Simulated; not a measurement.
Input file:

```
crystal:
  lattice:
    - [4.91822373, 0.0, 0.0]
    - [0.0, 5.62703023, 0.0]
    - [0.0, 0.0, 2.71536528]
  atoms:
    - { symbol: Fe, position: [0.0, 0.0, 0.0], spin: 3.0 }
    - { symbol: Fe, position: [0.5, 0.5, 0.5], spin: 3.0 }
    - { symbol: P, position: [0.82900046, 0.63059965, 0.0] }
    - { symbol: P, position: [0.17099954, 0.36940035, 0.0] }
    - { symbol: P, position: [0.67099954, 0.13059965, 0.5] }
    - { symbol: P, position: [0.32900046, 0.86940035, 0.5] }
hamiltonian:
  xc: pbesol
  pseudopotentials: { kind: paw }
magnetization:
  spin_polarized: true
kpoints:
  mp_grid: { grid: [6, 5, 10] }
scf:
  occupations: { method: fermi_dirac, width: 0.05 }
output:
  forces: true
  stress: true
  eigenvalues: true
  write_density: true
  write_potential: true
  elf: true
  volumetric_format: npy
```

Command:

```sh
dft run input.yaml --threads 2 --pin off --max-ram 5632MiB --backend cpu --events-out ev --progress --plain --runs-dir out
```

Below, planes, directions and counts refer to the conventional cell (a = 4.92 Å, b = 5.63 Å, c = 2.72 Å, α = 90.00°, β = 90.00°, γ = 90.00°).

Space group Pnnm; a structure from a database of computed crystals, not necessarily the ambient phase; computed pressure about −3 GPa in this cell; the program warned that a starting moment wasn't kept; spin-polarised, but the moments vanished.

Computed with Kohn-Sham DFT of a periodic cell, PBEsol, built-in PAW.

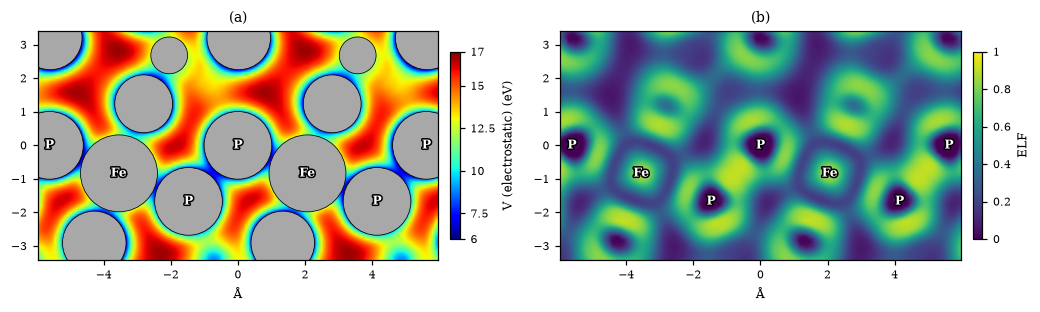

FeP₂. (a) electrostatic potential energy of an electron; (b) electron localisation function on the (111) plane of the conventional cell. Grey discs cover the atomic cores in the potential map.

Question: What do the fields say about this system?

Answer:
- The section cuts through Fe and P sites.
- Atoms just off the plane (P, 0.3 Å away) can leave unmarked features too.
- P–P (2.23 Å): the ELF peaks at about 0.90 between the atoms; a shared electron pair.
- Fe–P (2.24 Å): the ELF peaks at about 0.85 in the valence shell of P, 0.8 Å from its nucleus, and is about 0.50 at the midpoint.
- The features right at Fe lie inside the PAW spheres, where the map follows smoothed inner orbitals and isn't to be read closely.
- Outside the cores the potential energy rises away from the atoms and is highest about 1.8 Å from the nearest atoms; its zero is arbitrary.

Question: Does the calculation make it a metal, or give it a gap?

Answer: It is gapped, with a Kohn–Sham gap of 0.39 eV on the k-point mesh, an upper bound to the gap of this method.
